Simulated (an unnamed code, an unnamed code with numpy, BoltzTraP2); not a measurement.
**BeS: polar coupling, polarons and model mobilities**

Aim: how strongly do carriers in BeS couple to the lattice, and what mobility can be expected? The cell was relaxed beforehand at this level; its volume lies 3.3 % under that of the starting entry.

Calculated with the unnamed code; DFT LDA, scalar-relativistic, plane waves, PAW.

The database entry behind the starting cell differs from later determinations by our own check (0.1 to 0.3 % short, probably kX units), so it need not match the best structure at ambient conditions.

## (1) The starting structure

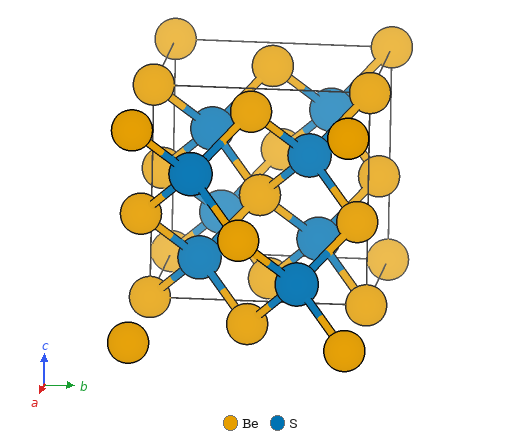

The starting structure, seen slightly off an axis (beryllium orange, sulfur blue). 2×1×1 cells are drawn. This picture shows the conventional cell, with its axes. Bonds to atoms that aren't drawn are left out. Some periodic images of atoms are drawn too.

## (2) Tight relaxation

The runs that follow take small differences, which need a base closer to rest than an ordinary relaxation gives.

File input.yaml:

```yaml
crystal:
  lattice:
    - [0.0, 2.3982014412, 2.3982014412]
    - [2.3982014412, 0.0, 2.3982014412]
    - [2.3982014412, 2.3982014412, 0.0]
  atoms:
    - { symbol: Be, position: [0.0, 0.0, 0.0] }
    - { symbol: S, position: [0.75, 0.75, 0.75] }
kpoints:
  mp_grid: { grid: [8, 8, 8] }
hamiltonian:
  xc: lda
scf:
  occupations: { method: fixed }
output:
  forces: true
  stress: true
  eigenvalues: true
relax:
  adjacent_minimum: "off"
  f_tol: 0.001
  max_steps: 60
  cell: { stress_tol: 0.01 }
```

The run is started by

```
$ dft run input.yaml --threads 2 --pin off --max-ram 5120MiB --backend cpu --events-out ev --progress --plain --runs-dir out
```

Numbers of over 12 decimals in the logs are rounded to 6 here.

The program printed:

```text
Engine: dft, aarch64-unknown-linux-gnu
Pseudopotentials: kind: paw
Pseudopotential: Be, paw, valence charge 2, recommended cutoff 420 eV (normal), Be.paw
Pseudopotential: S, paw, valence charge 6, recommended cutoff 420 eV (normal), S.paw
Functional definition: SPW92
  exchange = slater_x
  correlation = pw_c
Crystal: 2 atoms, lattice volume = 27.586 Å³
Basis set: ecut = 420 eV, 537 PW (Γ)
[...]
--- Relaxed structure (1 steps of the walk, 1 accepted, 1 SCFs on fresh bases) ---
  F+E_penalty+E_count = -960.01888968 eV   max|allowed force component| = 1.665e-16 eV/Å   (the final SCF, on the basis selected at the relaxed cell)
  cell:  # Å, volume = 27.5859 Å³
    - [0.0, 2.3982014412, 2.3982014412]
    - [2.3982014412, 0.0, 2.3982014412]
    - [2.3982014412, 2.3982014412, 0.0]
  atoms:
    - { symbol: Be, position: [0.0, 0.0, 0.0] }
    - { symbol: S, position: [0.75, 0.75, 0.75] }
[key lines of the parts left out:]
SCF converged after 5 iterations
Free energy (F): -960.018890 eV
Fermi energy:    5.554331 eV
P = ⅓ Tr σ = -0.0033 GPa (-0.033 kbar)
```

Elapsed: 1 s, on 2 threads of Arm Neoverse V2, shared host; peak memory 0.26 GiB.

Little changed from the start: no atom moved by 0.005 Å and no cell edge by 0.1 %.

Numbers from this step:

- free energy: -960.0189 eV
- pressure: -0.003343 GPa
- energy per atom: -480.0094 eV
- volume per atom: 13.79 Å³
- VBM k: 0, 0, 0
- CBM k: 0, -0.5, -0.5
- gap on the ground-state mesh: 2.825 eV
- direct gap on the ground-state mesh: 5.501 eV

## (3) Effective masses

Central differences along 13 directions give the curvature at each extremum. Two step lengths are used, which the caption names.

input.yaml, the sections that differ from step 2:

```yaml
scf:
  occupations: { method: gaussian, width: 0.01 }
  n_extra_bands: 8
output:
  eigenvalues: true
  eigenstates:
    kpoints:
      - [0.0, -0.5, -0.5]
      - [0.0, -0.496946515, -0.496946515]
      - [0.003053485, -0.5, -0.496946515]
      - [0.003053485, -0.496946515, -0.5]
      - [0.00215914, -0.49784086, -0.49568172]
      - [-0.00215914, -0.49784086, -0.5]
      - [0.00215914, -0.49568172, -0.49784086]
      - [-0.00215914, -0.5, -0.49784086]
      [... 98 more points cut here ...]
checkpoint:
  read: start.run
  write: ck
  compress: false
  write_wavefunctions: false
  write_every: 100000
# crystal, kpoints, hamiltonian: as in step 2
# relax: removed
```

The program printed:

```text
[...]
Crystal: 2 atoms, lattice volume = 27.586 Å³
Basis set: ecut = 420 eV, 537 PW (Γ)
Bands: 12, of which v1, the nominal top of the filled ones, is band 4 counted from 1 (3 counted from 0)
Symmetry: 24 space group operations
[...]
k-points: 29 of 512 (time reversal used)
[...]
Fermi energy:    6.966598 eV
[...]
--- Band table (eV; the first three rows and the last of 29) ---
  k-point 0: bands = [-8.3427, 5.5543, 5.5543, 5.5543, 11.0549, 11.0549, 11.0549, 11.4956, ... 4 higher]
  k-point 1: bands = [-8.1565, 4.2946, 5.3402, 5.3402, 11.0465, 11.4276, 11.4276, 12.7788, ... 4 higher]
  k-point 2: bands = [-7.6404, 2.1015, 4.9188, 4.9188, 11.0404, 11.9847, 11.9847, 14.8790, ... 4 higher]
  k-point 28: bands = [-5.9807, 1.1808, 1.4449, 1.9822, 11.8777, 13.4166, 13.9229, 14.5042, ... 4 higher]
[key lines of the parts left out:]
SCF converged after 2 iterations
Free energy (F): -960.018890 eV
```

It took 1.4 s on 2 threads; peak memory 0.24 GiB; 2.7 s of CPU time.

Numbers from this step:

* gap: 2.825 eV
* least direct gap at the extrema: 5.500 eV

Principal masses from central differences at 0.008 and 0.03 1/Å; none where several bands meet, where no mass tensor could be fitted or where the gap at the point is too small for a parabola. Band extrema:

```
      band  point  k1    k2    k3  valleys in the zone  degeneracy  E - E_VBM (eV)  direct gap there (eV)  m1 (m_e)  m2 (m_e)  m3 (m_e)  DOS mass of one valley (m_e)  conductivity mass (m_e)  non-parabolicity (1/eV)
conduction      X   0  -0.5  -0.5                    3           1           2.825                  5.615     0.276     0.276     0.798                         0.393                    0.353                        -
   valence      Γ   0     0     0                    1           3               0                    5.5         -         -         -                             -                        -                        -
```

The refined gap is 2.825 eV, within a few meV of the value on the ground-state mesh. The valence top is threefold here, which spin–orbit coupling would split.

## (4) Deformation potentials

Levels of different cells share no zero. Differences between bands need none; single edges are taken against the potential at the nuclei.

This step: DFT LDA, scalar-relativistic, plane waves, PAW (unnamed code with numpy post-processing).

Numbers from this step:

* bulk modulus: 102.4 GPa
* conduction volume potential: 3.033 eV, from the electrostatic potential at the nuclei
* valence volume potential: 0.751 eV, from the electrostatic potential at the nuclei
* C11: 168.9 GPa
* C12: 69.1 GPa
* C44: 87.2 GPa
* shear deformation potential b: -1.845 eV (Bir-Pikus, valence band at Γ)
* shear deformation potential d: -4.735 eV (Bir-Pikus, valence band at Γ)
* Ξu of the X valleys: 8.153 eV, Herring-Vogt Xi_u of that conduction valley
* volume deformation potential of the gap: 2.282 eV, dE_gap/dlnV
* pressure coefficient of the gap: -22.3 meV/GPa

Central differences at +-0.005; hydro per unit volume strain; trig: xy = yz = xz; mean over a degenerate set; potential at the nuclei: smooth potential under a Gaussian of 0.2 Å, mean over atoms; neither reference gives absolute potentials. Deformation, by row:

```
strain        band  point  kx (Å⁻¹)  ky (Å⁻¹)  kz (Å⁻¹)  dE/d(strain), from the electrostatic potential at the nuclei (eV)  the same from the deepest semicore band (eV)  lowest branch less the mean (eV)  highest branch less the mean (eV)
 hydro  conduction      X     -1.31         0         0                                                              3.033                                             -                                 -                                  -
 hydro     valence      Γ         0         0         0                                                              0.751                                             -                                 0                                  0
    zz  conduction      X     -1.31         0         0                                                              0.314                                             -                                 -                                  -
    zz  conduction      X         0         0     -1.31                                                              8.467                                             -                                 -                                  -
    zz     valence      Γ         0         0         0                                                              0.749                                             -                            -3.691                              1.845
  trig  conduction      X     -1.31         0         0                                                               0.01                                             -                                 -                                  -
  trig     valence      Γ         0         0         0                                                              0.001                                             -                             -16.4                              8.201
```

One per cent more volume, by uniform scaling, moves the gap of 2.82 eV by +23 meV.

## (5) Zone-centre phonons and dielectric response

The response to fields and displacements at Γ gives ε∞, the Born charges and the optical modes.

This step: DFT LDA, scalar-relativistic, plane waves, PAW (unnamed code).

input.yaml, the sections that differ from step 3:

```yaml
scf:
  occupations: { method: fixed }
output:
  eigenvalues: true
phonons:
  method: dfpt
  dielectric: true
  rigid_motions: translations
# crystal, kpoints, hamiltonian: as in step 3
# checkpoint: removed
```

The program printed:

```text
[...]
Crystal: 2 atoms, lattice volume = 27.586 Å³
Basis set: ecut = 420 eV, 537 PW (Γ), exchange–correlation on 48×48×48 points (8 copies of the dense FFT grid, shifted against one another)
Bands: 8, of which v1, the nominal top of the filled ones, is band 4 counted from 1 (3 counted from 0)
[... 1 set-up line as in the run before ...]
k-points: 95 of 512 (irreducible under 4 space group operations, time reversal used)
[...]
optical modes at Γ + LO–TO along q̂ = [1.0000, 0.0000, 0.0000]:
      ω (cm⁻¹)  modes    IR ((D/Å)²/amu)
[...]
optical modes at Γ + LO–TO along q̂ = [0.0000, 1.0000, 0.0000]:
      ω (cm⁻¹)  modes    IR ((D/Å)²/amu)
        592.90      2            15.5348
        679.82      1             7.7674
  optical modes at Γ + LO–TO along q̂ = [0.0000, 0.0000, 1.0000]:
      ω (cm⁻¹)  modes    IR ((D/Å)²/amu)
        592.90      2            15.5348
        679.82      1             7.7674
[key lines of the parts left out:]
SCF converged after 8 iterations
Free energy (F): -960.018892 eV
Fermi energy:    5.554332 eV
```

The job ended after 7.4 s (2 threads; peak memory 0.34 GiB; 14 s of CPU time).

This step gave:

```yaml
gamma_frequencies: 0, 0, 0, 592.9, 592.9, 592.9 cm⁻¹ (negative: imaginary), no LO-TO term
point_group: -43m
```

ε∞:

```
5.43 0.00 0.00
0.00 5.43 0.00
0.00 0.00 5.43
```

ε₀ (ions relaxed, fixed cell):

```
7.14 0.00 0.00
0.00 7.14 0.00
0.00 0.00 7.14
```

Born charge (rows field, columns displacement) (e), principal values of the symmetric part by kind of site:

```
atom  atoms with these values    low  middle   high   mean
 Be1                        1   1.54    1.54   1.54   1.54
  S2                        1  -1.54   -1.54  -1.54  -1.54
```

In full for Be1:

```
1.54 0.00 0.00
0.00 1.54 0.00
0.00 0.00 1.54
```

Transverse modes. Infrared lines, with heights relative to the strongest:

```
position (cm⁻¹)  label  IR intensity ((D/A)^2/amu), degenerate modes summed, relative
            593     T2                                                            100
```

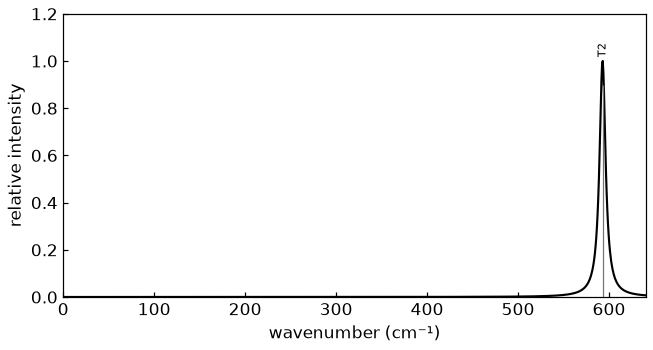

The infrared spectrum, broadened with Lorentzians of width 8 cm⁻¹; bars mark the lines.

No LO-TO term; unit eigenvectors of the mass-weighted matrix. The modes at Γ (shares of kinetic energy by element, %):

```
mode  frequency (cm⁻¹)  symmetry  Be %  S %
   1               0.0        T2    22   78
   2               0.0        T2    22   78
   3               0.0        T2    22   78
   4             592.9        T2    78   22
   5             592.9        T2    78   22
   6             592.9        T2    78   22
```

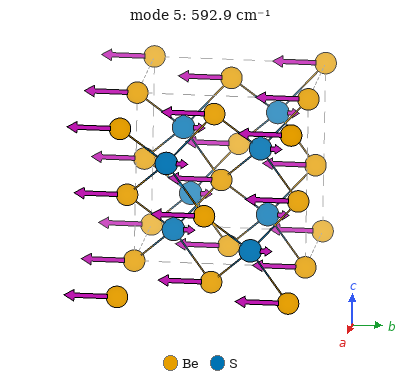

Displacement patterns of mode 5 at Γ; arrows are exaggerated. Bonds to atoms that aren't drawn are left out. 2×1×1 conventional cells are drawn. Some periodic images of atoms are drawn too.

The ions raise the dielectric constant from 5.43 to 7.14, as means over the axes. At Γ itself the modes leave out the LO-TO term; with it the longitudinal polar modes lie above their transverse partners.

## (6) Models fed with these numbers

The masses and dielectric data now enter closed formulas: Feynman's polaron for polar coupling, and, with the potentials and the stiffness, relaxation times for acoustic, polar and impurity scattering.

This step: DFT LDA, scalar-relativistic, plane waves, PAW (unnamed code with numpy post-processing).

This step gave:

| Property | Result |
| --- | --- |
| electron hydrogenic level | 94.3 meV, effective-mass donor or acceptor, conductivity mass and static constant |
| electron bohr radius | 10.7 Å |
| hole hydrogenic level | 158 meV, effective-mass donor or acceptor, conductivity mass and static constant |
| hole bohr radius | 6.4 Å |
| Fröhlich estimate of the gap shift | -76.4 meV, zero-point, weak-coupling estimate |
| Wannier exciton binding | 102, 59 meV, with eps_inf and with eps_static |

Parabolic valleys; elastic rates added, polar scattering with in-scattering (Rode's ladder). Holes at 300 K, model:

```
n = N_ionised (cm^-3)  mobility (cm²/Vs)  |S| (uV/K)  conductivity (S/cm)  power factor (uW/cm K²)
              1.00e15                542        1140               0.0869                    0.113
              1.00e16                504         945                0.807                    0.721
              1.00e17                363         758                 5.81                     3.34
              1.00e18                160         575                 25.6                     8.47
              1.00e19               67.3         386                  108                       16
              1.00e20               54.6         180                  874                     28.3
```

Isotropic Froehlich model, one effective LO mode; binding, v, w, mass and radius near 0 K, while the mobility takes v and w at 300 K. Polarons, by row:

```
 carrier  Froehlich alpha  alpha hw (meV)  Feynman binding energy (meV)     v     w  model mass v²/w² (band masses)  radius (Å)  Hellwarth mobility at 300 K (cm²/Vs)
electron            0.351            29.6                          29.9  2.98   2.9                            1.06        46.4                                   496
    hole            0.555            46.8                          47.3  3.01  2.88                            1.09        23.3                                   180
```

300 K, model. Mobility, hole, mobility against carriers:

```
carriers (cm^-3)  mobility, hole, mobility (cm²/Vs)
          1.0e15                                542
          1.0e16                                504
          1.0e17                                363
          1.0e18                                160
          1.0e19                               67.3
          1.0e20                               54.6
```

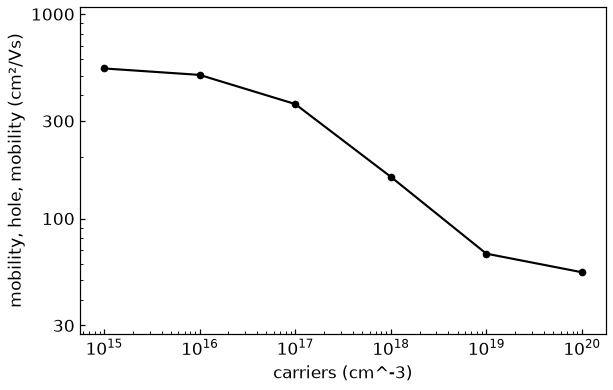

Mobility, hole, mobility, plotted against carriers.

Models at n = N_ionised = 1e16 cm^-3; no intervalley or optical deformation scattering. Electron mobility, Hellwarth polaron against temperature:

```
temperature (K)  electron mobility, Hellwarth polaron (cm²/Vs)
            100                                          1.3e5
            150                                           7290
            200                                           1840
            300                                            496
            400                                            265
            500                                            184
            700                                            120
```

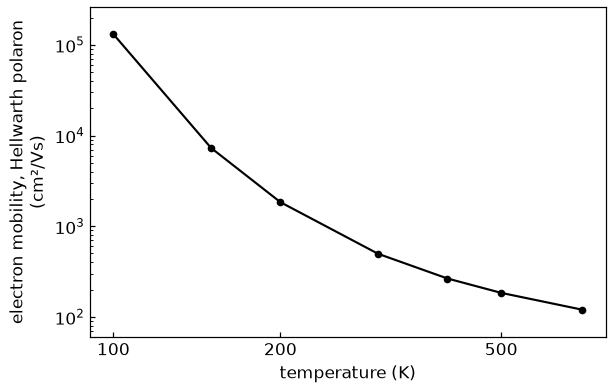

Electron mobility, Hellwarth polaron against temperature.

Models at n = N_ionised = 1e16 cm^-3; no intervalley or optical deformation scattering. The hole mobility by temperature; values in cm²/Vs:

```
temperature (K)  Hellwarth polaron  acoustic  polar optical  impurity  total
            100              47700     2.0e5          4.2e5      4750   4360
            150               2650     1.1e5          16700      7670   4180
            200                668     69200           3220     10900   2030
            300                180     37700            560     18000    504
            400               96.5     24500            217     25800    208
            500               66.8     17500            120     34300    117
            700               43.8     10600             61     53000   60.2
```

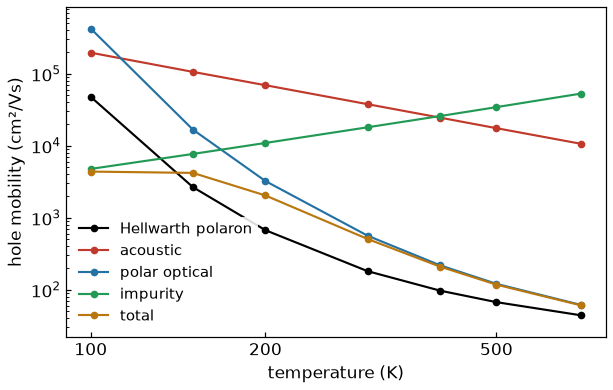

Hole mobility, plotted against temperature.

Formulas: α = (e²/4πε₀ħ)(1/ε∞ − 1/ε₀)√(m/2ħω) with the density-of-states mass of one valley; Feynman's variational v and w at temperature (Ōsaka), with Hellwarth's mobility on the conductivity mass; acoustic rate ∝ D² kT g(E)/C; Brooks–Herring impurities; elastic rates added at each energy, and the polar term solved with its in-scattering on Rode's ladder of energies E ± ħω; hydrogenic level 13.6 eV · m/ε₀² on the conductivity mass. The relaxation-time rows were computed again from the same inputs, since a first pass had left out the in-scattering and read low.

The models took:

| Property | Result |
| --- | --- |
| masses from | DFT LDA, scalar-relativistic, plane waves, PAW  |
| coupling from | DFT LDA, scalar-relativistic, plane waves, PAW  |
| ε∞ | 5.429  |
| ε static | 7.137  |
| LO energy | 84.29 meV, effective (Hellwarth-Biaggio B) |
| longitudinal modulus | 198.7 GPa |
| potential reference | electrostatic potential at the nuclei  |
| electron DOS mass | 0.393 m_e, one valley and band |
| electron conductivity mass | 0.353 m_e |
| electron valleys or bands | 3  |
| hole DOS mass | 0.981 m_e, one valley and band |
| hole conductivity mass | 0.59 m_e |
| hole valleys or bands | 3  |
| hole deformation potential | 0.75 eV (0.5 at least) |

## (7) Results

| Item | Value |
| --- | --- |
| electron polaron | α = 0.351, binding 29.9 meV, Hellwarth mobility (polar modes) 496 cm²/Vs at 300 K |
| hole polaron | α = 0.555, binding 47.3 meV, Hellwarth mobility (polar modes) 180 cm²/Vs at 300 K |
| hole mobility, model, 300 K, 1e17 cm⁻³ | 363 cm²/Vs |
| electron hydrogenic level | 94.3 meV, effective-mass donor or acceptor, conductivity mass and static constant |
| electron bohr radius | 10.7 Å |
| hole hydrogenic level | 158 meV, effective-mass donor or acceptor, conductivity mass and static constant |
| hole bohr radius | 6.4 Å |
| Fröhlich estimate of the gap shift | -76.4 meV, zero-point, weak-coupling estimate |
| Wannier exciton binding | 102, 59 meV, with eps_inf and with eps_static |

What this shows: The relaxation-time mobilities include in-scattering, computed again from the inputs after a first pass without it. Both carriers couple weakly to the polar modes (α under 1), and a band picture holds. No relaxation-time mobility is given for the electron: the model takes no shear part into its acoustic potential for this edge. The continuum model cannot tell whether a carrier traps itself on a few atoms, as holes do in many halides and oxides. Two models stand side by side: the polaron model dresses the carrier and counts polar modes alone, while the relaxation-time model keeps the bare mass and adds acoustic and impurity scattering, so their mobilities need not agree. Hellwarth's formula also reads low where kT is well under the phonon energy, by about 3kT/2ħω. For holes at 300 K and 1e16 cm⁻³ the polar optical scattering limits the model's mobility. These are closed-form models on parabolic, isotropic bands, good for trends. They leave out intervalley, optical deformation and piezoelectric scattering, so where polar coupling is weak the mobilities can be several times too high, for holes up to ten times. Semilocal functionals usually give gaps that are too small, and light masses that are too light along with them. Without spin–orbit coupling the valence top is threefold; the coupling would split off one band and change the heavy-hole masses.

[Launcher and loader lines and one remark on files are left out of these logs.]

[Logs are printed without paths, hosts, clocks, repeated set-up lines and the standing remarks that a program may print on its own settings, such as how far it seeks lower states.]

[Hosts, paths, dates, database ids (printed as entryN), source tags and the programs' standing remarks are cut or masked in the printed files.]
